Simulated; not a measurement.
**Single-point calculation of FeCo3 (part 1 of 3)**

FeCo3 (P4/mmm, 4 atoms in the cell), computed with DFT r2SCAN, scalar-relativistic, plane waves, PAW, spin-polarised.

The structure derives from a Materials Project entry. It belongs to a series of runs on one base structure; here: the database's cell and atoms. Figures and captions count atoms from 1; the log counts them from 0 in places.

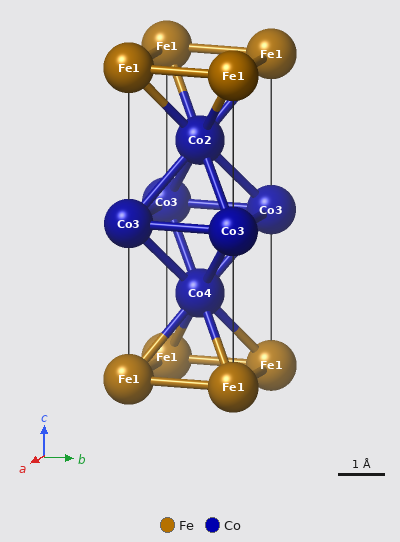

The structure as given in the input (ball-and-stick view of the cell of the calculation, seen slightly off an axis; atoms are numbered from 1 in the order of the input). Near neighbours in the crystal (not all of them lie inside the picture): Fe has 8 Co at 2.50 Å and 4 Fe at 2.47 Å; Co has 8 Co at 2.46 to 2.47 Å and 4 Fe at 2.50 Å; Co has 12 Co at 2.46 to 2.47 Å.

### Input
```yaml
crystal:
  lattice:
    - [2.46601, 0.0, 0.0]
    - [0.0, 2.46601, 0.0]
    - [0.0, 0.0, 7.063459]
  atoms:
    - { symbol: Fe, position: [0.0, 0.0, 0.0], spin: 3.18 }
    - { symbol: Co, position: [0.5, 0.5, 0.745404], spin: 2.13 }
    - { symbol: Co, position: [0.0, 0.0, 0.5], spin: 2.1 }
    - { symbol: Co, position: [0.5, 0.5, 0.254596], spin: 2.13 }
basis:
  ecutwfc: 500
kpoints:
  mp_grid: { grid: [16, 16, 6] }
hamiltonian:
  xc: r2scan
scf:
  occupations: { method: gaussian, width: 0.1 }
output:
  forces: true
  stress: true
  eigenvalues: true
  populations: true
magnetization:
  spin_polarized: true
```

Run on 1 thread of Intel Xeon @ 2.50GHz (Skylake/Cascade Lake), 189 GiB of memory available, shared host.

Run as:
```bash
dft run input.yaml --threads 1 --pin off --max-ram 2560MiB --backend cpu --events-out ev --progress --plain --runs-dir out
```

### Log
```
Engine: dft, x86_64-unknown-linux-gnu
Pseudopotentials: kind: paw
Pseudopotential: Fe, paw, valence charge 16, recommended cutoff 500 eV (meta_gga), Fe.paw
Pseudopotential: Co, paw, valence charge 17, recommended cutoff 500 eV (meta_gga), Co.paw
Functional definition: r2SCAN
  parameter k0 = 0.174
  parameter k1 = 0.065
  parameter a1 = 4.9479
  exchange = r2scan_x(k0 = k0, k1 = k1, a1 = a1)
  correlation = r2scan_c
Crystal: 4 atoms, lattice volume = 42.954 Å³
Basis set: ecut = 500 eV, 1125 PW (Γ), exchange–correlation on 72×72×216 points (64 copies of the dense FFT grid, shifted against one another)
Bands: 46, of which v1, the nominal top of the filled ones, is band 34 counted from 1 (33 counted from 0)
Symmetry: 16 space group operations
Space group: P4/mmm (ITA 123), of the structure as read, at distance tolerance 3.5e-5 Å
Magnetic group: BNS 123.339 (UNI 999), of the structure as read, at distance tolerance 3.5e-5 Å
k-points: 180 of 1536
Non-local potential: Fe, projectors of the file, l = 0: 3, l = 1: 2, l = 2: 3, l = 3: 1
Non-local potential: Co, projectors of the file, l = 0: 3, l = 1: 2, l = 2: 3, l = 3: 1
PAW form: soft (Blöchl's): semilocal exchange-correlation on the pseudo side does not see the compensation charge
PAW frozen core: Fe, regenerated for the run's functional (the file was generated under x = pbe(κ = 0.804, μ = 0.2195149727645171), c = pbe(β = 0.06672455060314922))
PAW frozen core: Co, regenerated for the run's functional (the file was generated under x = pbe(κ = 0.804, μ = 0.2195149727645171), c = pbe(β = 0.06672455060314922))
PAW one-centre angular grid: Fe, 590 points (default); XC on 160 Gauss nodes
PAW one-centre angular grid: Co, 590 points (default); XC on 160 Gauss nodes
Initial density: superposition of atomic densities (chi_scale 0.1, normalization cell)
Starting moments: Σ|m| = 9.54 μB on 4 of 4 sites
Initial wavefunctions: pseudopotential atomic-orbital guess
Functional: x = r2scan, c = r2scan; τ floored in thin density (d = 2e-4 eV/Å³)
```

Cost: the r2SCAN single point behind this (4 atoms in its input) took 8.4 min of wall time on one thread of Intel Xeon at 2.5 GHz (Skylake/Cascade Lake). The machine was shared, and the program was a development build.
